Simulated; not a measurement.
# CHN₂ (quartet): correlated methods under varied settings

Aim: run CHN₂ (quartet) at one geometry under a spread of methods and options, and see what each costs and gives.

Method: the settings change from run to run; program: unnamed code, Gaussian basis.

28 further runs of the same task are left out: 6 for a known fault of the program, 9 that didn't finish, 13 set aside as unsound or not needed.

**1. What is computed**

The geometry is a PBE0/def2-TZVP stationary point (not a proven minimum).

4 atoms, charge 0, spin multiplicity 4.

Atoms are counted from 1 here; the program's logs count them from 0.

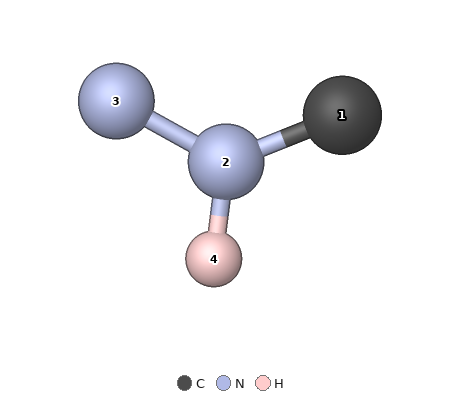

The geometry (carbon dark grey, nitrogen light blue, hydrogen pink); atoms are numbered from 1 in the order of the file.

**2. BCCD(T)/cc-pVDZ**

Input file in.yaml:

```yaml
crystal:
  periodic: [false, false, false]
  atoms:
    - {symbol: C, position_ang: [0.000000, -0.252071, 1.248272]}
    - {symbol: N, position_ang: [0.000000, 0.334003, 0.064722]}
    - {symbol: N, position_ang: [0.000000, -0.216110, -1.136065]}
    - {symbol: H, position_ang: [0.000000, 1.365429, 0.013259]}
basis:
  gaussian: {orbitals: cc-pVDZ}
magnetization: {spin_polarized: false, initial_magnetization: 3}
hamiltonian: {xc: {name: B3LYP}}
correlation: {method: bccd_t, electrons: outside_noble_gas}
scf: {omitted_lower_state_checks: [cluster_reference]}
```

Command:

```console
$ dft run in.yaml --threads 1 --pin off --events-out ev --progress --plain --max-ram 2393MiB
```

Log (excerpt; [...] marks lines left out):

```text
Functional definition: B3LYP
  name "B3LYP"
  cite "Stephens, Devlin, Chabalowski & Frisch, J. Phys. Chem. 98, 11623 (1994) doi:10.1021/j100096a001"
  cite "Becke, Phys. Rev. A 38, 3098 (1988) doi:10.1103/PhysRevA.38.3098"
  cite "Lee, Yang & Parr, Phys. Rev. B 37, 785 (1988) doi:10.1103/PhysRevB.37.785"
  cite "Vosko, Wilk & Nusair, Can. J. Phys. 58, 1200 (1980) doi:10.1139/p80-159"
[...]
450 factors; integrals over basis functions are off by at most 1.3e-3 eV
[...]
mean field -4026.29661676 eV, -147.9636715441 hartree, gradient 8.1e-6 eV, S^2 3.750000; 0 other end points of the search recorded, 0 dependent functions left out
3 core orbitals not correlated: weight in the atoms' cores, before any rotation towards them, 1.000 or more for the frozen orbitals, at most 0.000 for the correlated occupied ones
reference -4004.02019667 eV, -147.1450282051 hartree; 9, 6 occupied and 35, 38 virtual orbitals, 450 factors
second order -10.45554730 eV of doubles, -0.67562732 eV of singles
cycle   1  -11.08437214 eV  change    5.3e-2 eV  update   9.6e-2
[...]
cycle  12  -11.51104910 eV  change    2.7e-6 eV  update   1.5e-5
perturbative correction -0.37578493 eV, -0.0138098414 hartree
Total energy: -4015.90703069 eV, -147.5818612984 hartree
Checks for a lower state left out: cluster_reference
```

Wall time 15 s (1 thread of AMD EPYC, shared host).

From the report: correlation -11.8868 eV; largest double amplitude 0.05.

**3. CCSD(T) on ROHF/cc-pVDZ**

in.yaml, as its differences from that of step 2:

```diff
@@ -10,4 +10,3 @@
 magnetization: {spin_polarized: false, initial_magnetization: 3}
-hamiltonian: {xc: {name: B3LYP}}
-correlation: {method: bccd_t, electrons: outside_noble_gas}
+correlation: {method: ccsd_t, electrons: all}
 scf: {omitted_lower_state_checks: [cluster_reference]}
```

Same command.

Log (excerpt; [...] marks lines left out):

```text
Functional definition: HF
  name "HF"
  cite "Fock, Z. Phys. 61, 126 (1930) doi:10.1007/BF01340294"
  parent pbe
[...]
450 factors; integrals over basis functions are off by at most 1.3e-3 eV
[...]
mean field -4004.70653975 eV, -147.1702508483 hartree, gradient 2.8e-6 eV, S^2 3.750000; 0 other end points of the search recorded, 0 dependent functions left out
reference -4004.70653975 eV, -147.1702508483 hartree; 12, 9 occupied and 35, 38 virtual orbitals, 450 factors
second order -9.75632706 eV of doubles, -0.24720132 eV of singles
cycle   1  -10.52664938 eV  change   -5.2e-1 eV  update   9.2e-2
[...]
cycle  13  -11.03484139 eV  change   -1.2e-5 eV  update   1.2e-5
perturbative correction -0.35573680 eV, -0.0130730861 hartree
Total energy: -4016.09711794 eV, -147.5888468759 hartree
Checks for a lower state left out: cluster_reference
```

Run time: 9.6 s. Hardware: 1 thread of AMD EPYC, shared host.

From the report: correlation -11.3906 eV; T1 0.031; largest double amplitude 0.06.

**4. HF/STO-3G**

Input file in.yaml:

```yaml
crystal:
  periodic: [false, false, false]
  atoms:
    - {symbol: C, position_ang: [0.000000, -0.252071, 1.248272]}
    - {symbol: N, position_ang: [0.000000, 0.334003, 0.064722]}
    - {symbol: N, position_ang: [0.000000, -0.216110, -1.136065]}
    - {symbol: H, position_ang: [0.000000, 1.365429, 0.013259]}
basis:
  gaussian: {orbitals: STO-3G}
magnetization: {spin_polarized: true, initial_magnetization: 3}
hamiltonian: {xc: hf}
output: {forces: true, orbitals: {seedname: orbitals}}
```

Same command.

Log (excerpt; [...] marks lines left out):

```text
Functional definition: HF
  name "HF"
  cite "Fock, Z. Phys. 61, 126 (1930) doi:10.1007/BF01340294"
  parent pbe
[...]
221 factors; integrals over basis functions are off by at most 4.1e-5 eV
[...]
mean field -3953.63540071 eV, -145.2934211058 hartree, gradient 1.9e-5 eV, S^2 3.786334; 0 other end points of the search recorded, 0 dependent functions left out
[...]
reference -3953.63540071 eV, -145.2934211058 hartree; 12, 9 occupied and 4, 7 virtual orbitals, 221 factors
Total energy: -3953.63540071 eV, -145.2934211058 hartree
Atom 0 at     0.000000    -0.252071     1.248272 Å, force    -0.000000    -1.251301     2.127440 eV/Å
Atom 1 at     0.000000     0.334003     0.064722 Å, force     0.000000     3.948788     4.190852 eV/Å
Atom 2 at     0.000000    -0.216110    -1.136065 Å, force     0.000000    -3.058633    -6.283074 eV/Å
Atom 3 at     0.000000     1.365429     0.013259 Å, force    -0.000000     0.361146    -0.035218 eV/Å
Dipole moment:     0.000000     0.414578    -0.176067 e Å
```

Run time: 0.79 s. Hardware: 1 thread of AMD EPYC, shared host.

From the report: ⟨S²⟩ of the determinant 3.786 (pure quartet: 3.75).

**5. HF/STO-3G**

in.yaml, as its differences from that of step 4:

```diff
@@ -11,2 +11,3 @@
 hamiltonian: {xc: hf}
+scf: {lower_state_search: full}
 output: {forces: true, orbitals: {seedname: orbitals}}
```

Launched as before.

Log (excerpt; [...] marks lines left out):

```text
Functional definition: HF
  name "HF"
  cite "Fock, Z. Phys. 61, 126 (1930) doi:10.1007/BF01340294"
  parent pbe
[...]
221 factors; integrals over basis functions are off by at most 4.1e-5 eV
[...]
mean field -3953.63540071 eV, -145.2934211058 hartree, gradient 1.9e-5 eV, S^2 3.786334; 8 other end points of the search recorded, 0 dependent functions left out
[...]
reference -3953.63540071 eV, -145.2934211058 hartree; 12, 9 occupied and 4, 7 virtual orbitals, 221 factors
Total energy: -3953.63540071 eV, -145.2934211058 hartree
Atom 0 at     0.000000    -0.252071     1.248272 Å, force    -0.000000    -1.251301     2.127440 eV/Å
Atom 1 at     0.000000     0.334003     0.064722 Å, force     0.000000     3.948788     4.190852 eV/Å
Atom 2 at     0.000000    -0.216110    -1.136065 Å, force     0.000000    -3.058633    -6.283074 eV/Å
Atom 3 at     0.000000     1.365429     0.013259 Å, force    -0.000000     0.361146    -0.035218 eV/Å
Dipole moment:     0.000000     0.414578    -0.176067 e Å
```

Wall time 2.7 s (1 thread of AMD EPYC, shared host).

From the report: ⟨S²⟩ of the determinant 3.786 (pure quartet: 3.75).

**6. MP2 on ROHF/cc-pVDZ**

Input file in.yaml:

```yaml
crystal:
  periodic: [false, false, false]
  atoms:
    - {symbol: C, position_ang: [0.000000, -0.252071, 1.248272]}
    - {symbol: N, position_ang: [0.000000, 0.334003, 0.064722]}
    - {symbol: N, position_ang: [0.000000, -0.216110, -1.136065]}
    - {symbol: H, position_ang: [0.000000, 1.365429, 0.013259]}
basis:
  gaussian: {orbitals: cc-pVDZ}
magnetization: {spin_polarized: false, initial_magnetization: 3}
correlation: {method: mp2, electrons: outside_noble_gas}
accuracy: high
scf: {lower_state_search: off}
output: {forces: true}
```

Launched as before.

Log (excerpt; [...] marks lines left out):

```text
Functional definition: HF
  name "HF"
  cite "Fock, Z. Phys. 61, 126 (1930) doi:10.1007/BF01340294"
  parent pbe
[...]
1038 factors; integrals over basis functions are off by at most 3.4e-9 eV
[...]
mean field -4004.70660511 eV, -147.1702532501 hartree, gradient 2.0e-8 eV, S^2 3.750000; 0 other end points of the search recorded, 0 dependent functions left out
3 core orbitals not correlated: weight in the atoms' cores, before any rotation towards them, 1.000 or more for the frozen orbitals, at most 0.000 for the correlated occupied ones
reference -4004.70660511 eV, -147.1702532501 hartree; 9, 6 occupied and 35, 38 virtual orbitals, 1038 factors
second order -9.58855899 eV of doubles, -0.24517659 eV of singles
[...]
Total energy: -4014.54034069 eV, -147.5316363672 hartree
Atom 0 at     0.000000    -0.252071     1.248272 Å, force    -0.000000    -0.269533     0.388991 eV/Å
Atom 1 at     0.000000     0.334003     0.064722 Å, force    -0.000000     0.746242     0.863606 eV/Å
Atom 2 at     0.000000    -0.216110    -1.136065 Å, force     0.000000    -0.660832    -1.255091 eV/Å
Atom 3 at     0.000000     1.365429     0.013259 Å, force     0.000000     0.184123     0.002494 eV/Å
Dipole moment:    -0.000000     0.520441    -0.281630 e Å
Checks for a lower state left out: starts, cluster_reference, orbital_swaps, neighbouring_geometries, increment
```

Run time: 7 s. Hardware: 1 thread of AMD EPYC, shared host.

**7. CCSDT(Q)/B on UHF/6-31G**

Input file in.yaml:

```yaml
crystal:
  periodic: [false, false, false]
  atoms:
    - {symbol: C, position_ang: [0.000000, -0.252071, 1.248272]}
    - {symbol: N, position_ang: [0.000000, 0.334003, 0.064722]}
    - {symbol: N, position_ang: [0.000000, -0.216110, -1.136065]}
    - {symbol: H, position_ang: [0.000000, 1.365429, 0.013259]}
basis:
  gaussian: {orbitals: 6-31G}
magnetization: {spin_polarized: true, initial_magnetization: 3}
correlation: {method: ccsdt_q_b, electrons: valence}
```

Same command.

Log (excerpt; [...] marks lines left out):

```text
Functional definition: HF
  name "HF"
  cite "Fock, Z. Phys. 61, 126 (1930) doi:10.1007/BF01340294"
  parent pbe
[...]
699 factors; integrals over basis functions are off by at most 9.8e-8 eV
[...]
mean field -4003.01607326 eV, -147.1081273505 hartree, gradient 5.0e-6 eV, S^2 3.801140; 1 other end points of the search recorded, 0 dependent functions left out
determinant -4003.01607326 eV, -147.1081273505 hartree, with singles and doubles -4009.55448933 eV, -147.3484097094 hartree
determinant -4000.67272906 eV, -147.0220110396 hartree, with singles and doubles -4006.89773325 eV, -147.2507757240 hartree
3 core orbitals not correlated: weight in the atoms' cores, before any rotation towards them, 1.000 or more for the frozen orbitals, at most 0.000 for the correlated occupied ones
reference -4003.01607326 eV, -147.1081273505 hartree; 9, 6 occupied and 17, 20 virtual orbitals, 699 factors
second order -5.74823691 eV of doubles, -0.00000000 eV of singles
cycle   1  -6.10489065 eV  change   -3.6e-1 eV  update   9.1e-2
[...]
cycle  22  -6.77040402 eV  change   -4.2e-7 eV  update   6.2e-7
perturbative correction -0.01818009 eV, -0.0006681060 hartree
Total energy: -4009.80465737 eV, -147.3576032152 hartree
```

Wall time 50 s (1 thread of AMD EPYC, shared host); peak memory 0.32 GiB.

From the report: ⟨S²⟩ of the determinant 3.801 (pure quartet: 3.75); correlation -6.7886 eV; T1 0.027; largest double amplitude 0.06.

**8. All runs side by side**

Where basis and cores are those of an earlier UCCSDT(Q)/cc-pVDZ run (-4016.0095 eV), and the state is the same kind, the miss against it is given.

```csv
level,correlated,functions,energy (eV),from UCCSDT(Q) (meV),time
BCCD(T)/cc-pVDZ (on B3LYP orbitals),outside noble gas,47,-4015.9070,102.5,15 s
CCSD(T) on ROHF/cc-pVDZ,all,47,-4016.0971,,9.6 s
HF/STO-3G,,16,-3953.6354,,0.79 s
HF/STO-3G,,16,-3953.6354,,2.7 s
MP2 on ROHF/cc-pVDZ,outside noble gas,47,-4014.5403,1469.2,7 s
CCSDT(Q)/B on UHF/6-31G,valence,29,-4009.8047,,50 s
```

**9. What came out**

| quantity | value |
| --- | --- |
| runs | 6 |
| quickest | HF/STO-3G, 0.79 s |
| slowest | CCSDT(Q)/B on UHF/6-31G, 50 s |

What this shows: Total energies in different bases, with other cores or another treatment of relativity can't be set against each other. CCSDT(Q)/B on UHF/6-31G took 63 times as long as HF/STO-3G; the jobs differ in more than the method. Among the correlated runs with a miss given, it spans +103 to +1469 meV. Cores frozen from Kohn-Sham orbitals shift the total energy.
